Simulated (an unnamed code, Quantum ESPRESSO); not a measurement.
## WSi2 (001), C11b: biaxial strain and the free axis

A thin film takes the in-plane lattice of its substrate and is free along the normal. How do the free axis and the stress follow the misfit? The strained cell has c along the film normal; unstrained it is a = 3.2029 Å, b = 3.2029 Å, c = 7.8162 Å, α = 90.00°, β = 90.00°, γ = 90.00°, with 6 atoms.

Calculated with the unnamed code, PBEsol, PAW files of the set soft_1, cutoff 600 eV, Fermi–Dirac smearing 0.05 eV, k-mesh 14×14×6, no spin polarisation, no spin-orbit coupling.

Relaxed positions at 0 %:

```csv
atom,x,y,z
W,0.0000,0.0000,0.0000
W,0.5000,0.5000,0.5000
Si,0.0000,0.0000,0.3345
Si,0.0000,0.0000,0.6655
Si,0.5000,0.5000,0.8345
Si,0.5000,0.5000,0.1655
```

```csv
ε∥ (%),a (Å),c (Å),ε⊥ (%),"σ (GPa, tension positive)"
−3,3.1068,7.9173,1.294,−17.70
−2,3.1388,7.8793,0.808,−11.45
−1,3.1708,7.8456,0.376,−5.55
0,3.2029,7.8162,0.000,−0.01
2,3.2669,7.7653,−0.651,9.83
3,3.2989,7.7429,−0.938,14.11
```

**Question.** A film of this kind shows the reflection with d = c/6 at 2θ = 72.785° (Cu Kα1, λ = 1.5406 Å). What are its in-plane strain and stress?

Least squares with y = y0 + y1 ε + y2 ε² (ε in %) gives ε⊥ = −0.005 + (−0.3694) ε + (0.0204) ε² and σ = −0.03 + (5.308) ε + (−0.197) ε² GPa. The linear terms put the ratio of free to applied strain at −0.369 and the biaxial modulus at 531 GPa.

Bragg's law gives c = 6λ/(2 sin θ) = 7.7898 Å, so ε⊥ = −0.337 %. Solving the quadratic for the root near zero gives ε∥ = 0.95 % and σ = 4.83 GPa. The run was made at +1 % and its stress is 5.13 GPa.

With c as the unique axis, zero normal stress gives ε⊥/ε∥ = −2C13/C33 for relaxed atoms, so 2C13/C33 is about 0.37.

The negative ε² term means that the crystal stiffens in compression and softens in tension.

The same fit over all rows at other levels or in other programs gives the strain ratio = −0.365 with PBEsol (Quantum ESPRESSO, PseudoDojo) and −0.370 with PBEsol (Quantum ESPRESSO, GBRV).

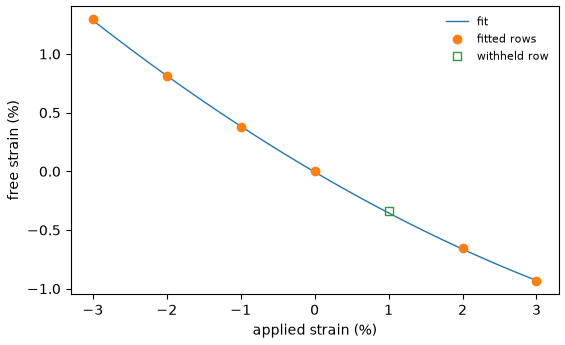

The fitted law, the rows behind it and the withheld row.

Measured cost of this study's runs, whether or not they are used above (cell relaxation, PBEsol, Si2W), on shared hosts:

| program | atoms | k-mesh | cutoff | hardware | runs | wall time |
| --- | --- | --- | --- | --- | --- | --- |
| unnamed code | 3 | 19×19×19 | 600 eV | 4 threads of Arm Neoverse V2 | 1 | 24 s |
| unnamed code | 6 | 14×14×6 | 600 eV | 4 threads of Arm Neoverse V2 | 7 | 13 to 31 s each |

[Logs are printed without paths, hosts, clocks, repeated set-up lines and the standing remarks that a program may print on its own settings, such as how far it seeks lower states.]

[This study's Quantum ESPRESSO runs used version 7.5.]
